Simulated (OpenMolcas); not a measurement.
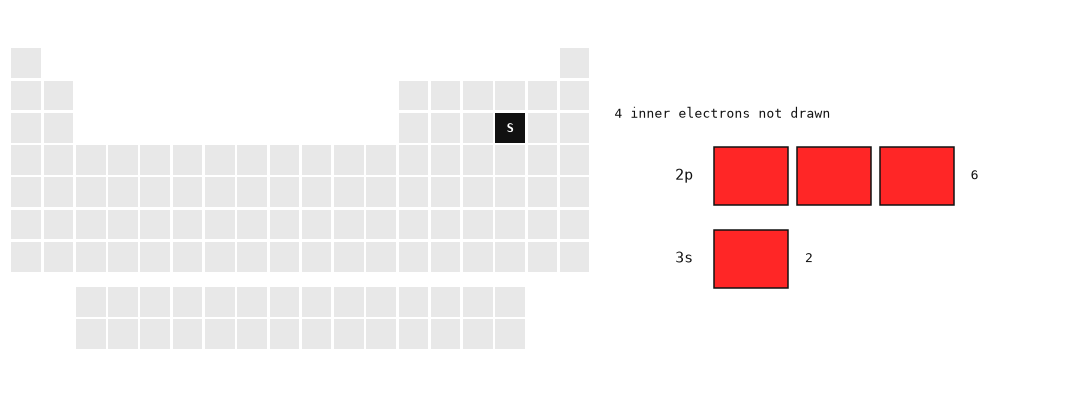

Left, the place of sulfur in the periodic table; right, the outer shells of the leading configuration of the lowest level: a box for each of the 2l + 1 orbitals, shaded by the share of the shell that is filled, with the electron count at the right.

# S⁴⁺: multiconfigurational calculation

- system: S⁴⁺.
- method: state-averaged SS-RASPT2, IPEA shift 0, imaginary shift 0.1 hartree, closed shells 2s 2p correlated, active space 2 electrons in the shells 3s 3p 3d; RAS3 3d with at most 2 electrons, basis ANO-RCC-VTZP, DKH2 scalar Hamiltonian, spin-orbit coupling by RASSI with atomic mean-field integrals (OpenMolcas)

### The input
```
&GATEWAY
Coord
1

S 0.0 0.0 0.0
Basis=ANO-RCC-VTZP
Group=XYZ
NoMove
AngMom=0.0 0.0 0.0
AMFI
&SEWARD
&RASSCF
FileOrb=start.orb
Symmetry=1
Spin=3
nActEl=2 0 0
Inactive=2 3
Ras2=1 3
CIRoot=3 3 1
SDav=3
CIMx=300
Iter=120 100
PrWF=0.3
OrbListing=Nothing
MaxOrb=0
Atom
>>> COPY $Project.JobIph JOBPRE
&RASSCF
FileOrb=start.orb
Symmetry=1
Spin=3
nActEl=2 0 2
Inactive=2 3
Ras2=1 3
Ras3=5 0
CIRoot=3 3 1
SDav=18
CIMx=300
Iter=120 100
PrWF=0.3
OrbListing=Nothing
MaxOrb=0
Thrs=2.0e-7 1.0e-1 5.0e-4
Atom
>>> COPY $Project.JobIph JOB001
&RASSCF
FileOrb=start.orb
Symmetry=1
Spin=1
nActEl=2 0 2
Inactive=2 3
Ras2=1 3
Ras3=5 0
CIRoot=7 7 1
SDav=27
CIMx=300
Iter=120 100
PrWF=0.3
OrbListing=Nothing
MaxOrb=0
Thrs=2.0e-7 1.0e-1 5.0e-4
Atom
>>> COPY $Project.JobIph JOB002
&RASSCF
FileOrb=start.orb
Symmetry=2
Spin=3
nActEl=2 0 2
Inactive=2 3
Ras2=1 3
Ras3=5 0
CIRoot=3 3 1
SDav=18
CIMx=300
Iter=120 100
PrWF=0.3
OrbListing=Nothing
MaxOrb=0
Thrs=2.0e-7 1.0e-1 5.0e-4
Atom
>>> COPY $Project.JobIph JOB003
&RASSCF
FileOrb=start.orb
Symmetry=2
Spin=1
nActEl=2 0 2
Inactive=2 3
Ras2=1 3
Ras3=5 0
CIRoot=3 3 1
SDav=18
CIMx=300
Iter=120 100
PrWF=0.3
OrbListing=Nothing
MaxOrb=0
Thrs=2.0e-7 1.0e-1 5.0e-4
Atom
>>> COPY $Project.JobIph JOB004
&RASSI
NrOfJobIphs=4 3 7 3 3
1 2 3
1 2 3 4 5 6 7
1 2 3
1 2 3
IphNames
JOB001
JOB002
JOB003
JOB004
EJob
SpinOrbit
DIPRint=1.0
SOCoupling=1000.0
Subsets=2
MEES
Property=10
'ANGMOM' 1 'ANGMOM' 2 'ANGMOM' 3 'MLTPL  1' 1 'MLTPL  1' 2 'MLTPL  1' 3
'AMFI' 1 'AMFI' 2 'AMFI' 3 'MLTPL  2' 6
SOProperty=3
'ANGMOM' 1 'ANGMOM' 2 'ANGMOM' 3
>>> COPY JOB001 $Project.JobIph
&CASPT2
Multistate=3 1 2 3
Frozen=1 0
IPEA=0.0
Imaginary=0.1
MaxIter=60
WThr=0.0 0.3 0.05
PrWF=0.5
NoMix
>>> COPY JOB002 $Project.JobIph
&CASPT2
Multistate=7 1 2 3 4 5 6 7
Frozen=1 0
IPEA=0.0
Imaginary=0.1
MaxIter=60
WThr=0.0 0.3 0.05
PrWF=0.5
NoMix
>>> COPY JOB003 $Project.JobIph
&CASPT2
Multistate=3 1 2 3
Frozen=1 0
IPEA=0.0
Imaginary=0.1
MaxIter=60
WThr=0.0 0.3 0.05
PrWF=0.5
NoMix
>>> COPY JOB004 $Project.JobIph
&CASPT2
Multistate=3 1 2 3
Frozen=1 0
IPEA=0.0
Imaginary=0.1
MaxIter=60
WThr=0.0 0.3 0.05
PrWF=0.5
NoMix
```

The file start.orb holds starting orbitals from an earlier step. A driver script formed the levels outside the program, from RASSI's spin-orbit matrix and the CASPT2 energies (for multi-state variants, the effective Hamiltonian), averaged over the components of each term or state. The log and the time are those of the CASPT2 step.

### Log (extracts)
```
--- CASPT2 ---
Orbital specifications:
      -----------------------

      Symmetry species                           1   2
                                                ag  au
      Frozen orbitals                            1   0
      Inactive orbitals                          1   3
      Active orbitals                            6   3
      Secondary orbitals                         7  13
      Deleted orbitals                           0   0
      Number of basis functions                 15  19
Type of calculation                        MS-CASPT2
      Fock operator                              state-specific
      IPEA shift                                 0.00
      Real shift                                 0.00
      Imaginary shift                            0.10
      The input orbitals will be transformed to quasi-canonical
Reference energy:        -393.5902967439
      E2 (Non-variational):      -0.0166834106
      Shift correction:          -0.0000018142
      E2 (Variational):          -0.0166852248
      Total energy:            -393.6069819687
      Residual norm:              0.0000001410
      Reference weight:           0.99858
      Contributions to the CASPT2 correlation energy
      Active & Virtual Only:         -0.0008095477
      One Inactive Excited:          -0.0047013391
      Two Inactive Excited:          -0.0111725238
Reference energy:        -393.5902967439
      E2 (Non-variational):      -0.0166834106
      Shift correction:          -0.0000018142
      E2 (Variational):          -0.0166852248
      Total energy:            -393.6069819687
      Residual norm:              0.0000001410
      Reference weight:           0.99858
      Contributions to the CASPT2 correlation energy
      Active & Virtual Only:         -0.0008095477
      One Inactive Excited:          -0.0047013391
      Two Inactive Excited:          -0.0111725238
::    CASPT2 Root  1     Total energy:   -393.60698197
::    CASPT2 Root  2     Total energy:   -393.60698197
::    CASPT2 Root  3     Total energy:   -393.60698197
::    MS-CASPT2 Root  1     Total energy:   -393.60698197
::    MS-CASPT2 Root  2     Total energy:   -393.60698197
::    MS-CASPT2 Root  3     Total energy:   -393.60698197
--- CASPT2 ---
Orbital specifications:
      -----------------------

      Symmetry species                           1   2
                                                ag  au
      Frozen orbitals                            1   0
      Inactive orbitals                          1   3
      Active orbitals                            6   3
      Secondary orbitals                         7  13
      Deleted orbitals                           0   0
      Number of basis functions                 15  19
Type of calculation                        MS-CASPT2
      Fock operator                              state-specific
      IPEA shift                                 0.00
      Real shift                                 0.00
      Imaginary shift                            0.10
      The input orbitals will be transformed to quasi-canonical
Reference energy:        -394.5005946282
      E2 (Non-variational):      -0.0209966452
      Shift correction:          -0.0000042067
      E2 (Variational):          -0.0210008519
      Total energy:            -394.5215954802
      Residual norm:              0.0000002921
      Reference weight:           0.99772
      Contributions to the CASPT2 correlation energy
      Active & Virtual Only:         -0.0032785984
      One Inactive Excited:          -0.0058273521
      Two Inactive Excited:          -0.0118906947
Reference energy:        -393.6190928061
      E2 (Non-variational):      -0.0162675846
      Shift correction:          -0.0000036462
      E2 (Variational):          -0.0162712308
      Total energy:            -393.6353640370
      Residual norm:              0.0000006835
      Reference weight:           0.99846
      Contributions to the CASPT2 correlation energy
      Active & Virtual Only:         -0.0009028579
      One Inactive Excited:          -0.0036382901
      Two Inactive Excited:          -0.0117264366
::    CASPT2 Root  1     Total energy:   -394.52159548
::    CASPT2 Root  2     Total energy:   -393.63536404
::    CASPT2 Root  3     Total energy:   -393.63536401
::    CASPT2 Root  4     Total energy:   -393.63536397
::    CASPT2 Root  5     Total energy:   -393.63536409
::    CASPT2 Root  6     Total energy:   -393.63536405
::    CASPT2 Root  7     Total energy:   -393.44160824
::    MS-CASPT2 Root  1     Total energy:   -394.52165629
::    MS-CASPT2 Root  2     Total energy:   -393.63536799
::    MS-CASPT2 Root  3     Total energy:   -393.63536453
::    MS-CASPT2 Root  4     Total energy:   -393.63536420
::    MS-CASPT2 Root  5     Total energy:   -393.63536239
::    MS-CASPT2 Root  6     Total energy:   -393.63536104
::    MS-CASPT2 Root  7     Total energy:   -393.44154743
--- CASPT2 ---
Orbital specifications:
      -----------------------

      Symmetry species                           1   2
                                                ag  au
      Frozen orbitals                            1   0
      Inactive orbitals                          1   3
      Active orbitals                            6   3
      Secondary orbitals                         7  13
      Deleted orbitals                           0   0
      Number of basis functions                 15  19
Type of calculation                        MS-CASPT2
      Fock operator                              state-specific
      IPEA shift                                 0.00
      Real shift                                 0.00
      Imaginary shift                            0.10
      The input orbitals will be transformed to quasi-canonical
Reference energy:        -394.1273396879
      E2 (Non-variational):      -0.0166744202
      Shift correction:          -0.0000016071
      E2 (Variational):          -0.0166760273
      Total energy:            -394.1440157152
      Residual norm:              0.0000007481
      Reference weight:           0.99864
      Contributions to the CASPT2 correlation energy
      Active & Virtual Only:         -0.0007443717
      One Inactive Excited:          -0.0043908737
      Two Inactive Excited:          -0.0115391747
Reference energy:        -394.1273396879
      E2 (Non-variational):      -0.0166744202
      Shift correction:          -0.0000016071
      E2 (Variational):          -0.0166760273
      Total energy:            -394.1440157152
      Residual norm:              0.0000007481
      Reference weight:           0.99864
      Contributions to the CASPT2 correlation energy
      Active & Virtual Only:         -0.0007443717
      One Inactive Excited:          -0.0043908737
      Two Inactive Excited:          -0.0115391747
::    CASPT2 Root  1     Total energy:   -394.14401572
::    CASPT2 Root  2     Total energy:   -394.14401572
::    CASPT2 Root  3     Total energy:   -394.14401572
::    MS-CASPT2 Root  1     Total energy:   -394.14401572
::    MS-CASPT2 Root  2     Total energy:   -394.14401572
::    MS-CASPT2 Root  3     Total energy:   -394.14401572
--- CASPT2 ---
Orbital specifications:
      -----------------------

      Symmetry species                           1   2
                                                ag  au
      Frozen orbitals                            1   0
      Inactive orbitals                          1   3
      Active orbitals                            6   3
      Secondary orbitals                         7  13
      Deleted orbitals                           0   0
      Number of basis functions                 15  19
Type of calculation                        MS-CASPT2
      Fock operator                              state-specific
      IPEA shift                                 0.00
      Real shift                                 0.00
      Imaginary shift                            0.10
      The input orbitals will be transformed to quasi-canonical
Reference energy:        -393.9123291117
      E2 (Non-variational):      -0.0232572241
      Shift correction:          -0.0000070293
      E2 (Variational):          -0.0232642533
      Total energy:            -393.9355933651
      Residual norm:              0.0000000829
      Reference weight:           0.99697
      Contributions to the CASPT2 correlation energy
      Active & Virtual Only:         -0.0051213471
      One Inactive Excited:          -0.0062303888
      Two Inactive Excited:          -0.0119054882
Reference energy:        -393.9123291117
      E2 (Non-variational):      -0.0232572241
      Shift correction:          -0.0000070293
      E2 (Variational):          -0.0232642533
      Total energy:            -393.9355933651
      Residual norm:              0.0000000829
      Reference weight:           0.99697
      Contributions to the CASPT2 correlation energy
      Active & Virtual Only:         -0.0051213471
      One Inactive Excited:          -0.0062303888
      Two Inactive Excited:          -0.0119054882
::    CASPT2 Root  1     Total energy:   -393.93559337
::    CASPT2 Root  2     Total energy:   -393.93559337
::    CASPT2 Root  3     Total energy:   -393.93559337
::    MS-CASPT2 Root  1     Total energy:   -393.93559337
::    MS-CASPT2 Root  2     Total energy:   -393.93559337
::    MS-CASPT2 Root  3     Total energy:   -393.93559337
```

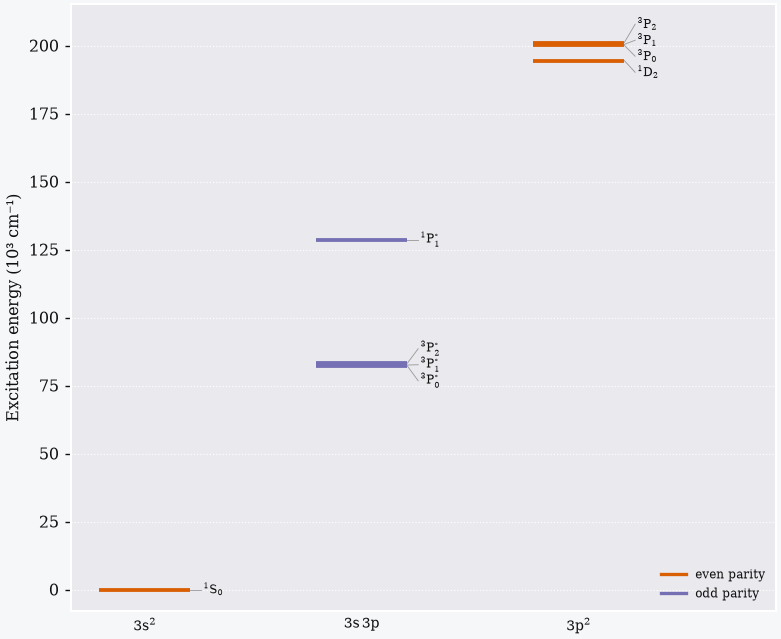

Level diagram of S⁴⁺. The lowest level is 3s² ¹S₀. The first excited level, 3s 3p ³P°₀, lies at 82,200 cm⁻¹. It is also the lowest level of opposite parity. The leading LS term holds 100 % of a level on average.

| Configuration | Level | E (cm⁻¹) |
| --- | --- | --- |
| 3s² | ¹S₀ | 0 |
| 3s 3p | ³P°₀ | 82,200 |
| 3s 3p | ³P°₁ | 82,530 |
| 3s 3p | ³P°₂ | 83,200 |
| 3s 3p | ¹P°₁ | 128,600 |
| 3p² | ¹D₂ | 194,500 |
| 3p² | ³P₀ | 200,100 |
| 3p² | ³P₁ | 200,400 |
| 3p² | ³P₂ | 201,100 |

### Results in brief

| quantity | value |
| --- | --- |
| outcome | converged |
| lowest level | 3s² ¹S₀ |
| first excited level | 3s 3p ³P°₀, 82,205 cm⁻¹ (measured: 83,024) |
| energy of the lowest spin-free term | −394.52160 hartree |
| energy of the lowest spin-orbit level | −394.52160 hartree |
| CASPT2 correlation energy | −0.0210 hartree |
| largest spread among components of a term | 0.0 cm⁻¹ |
| lowest reference weight | 0.992 |
| hardware | 1 CPU thread, shared host |
| wall time | 6 s |

### Notes

The run is of multi-state type; this report uses its single-state energies. To bear in mind: extra active shells serve correlation only, their own levels not computed; only configurations of the active space are included.
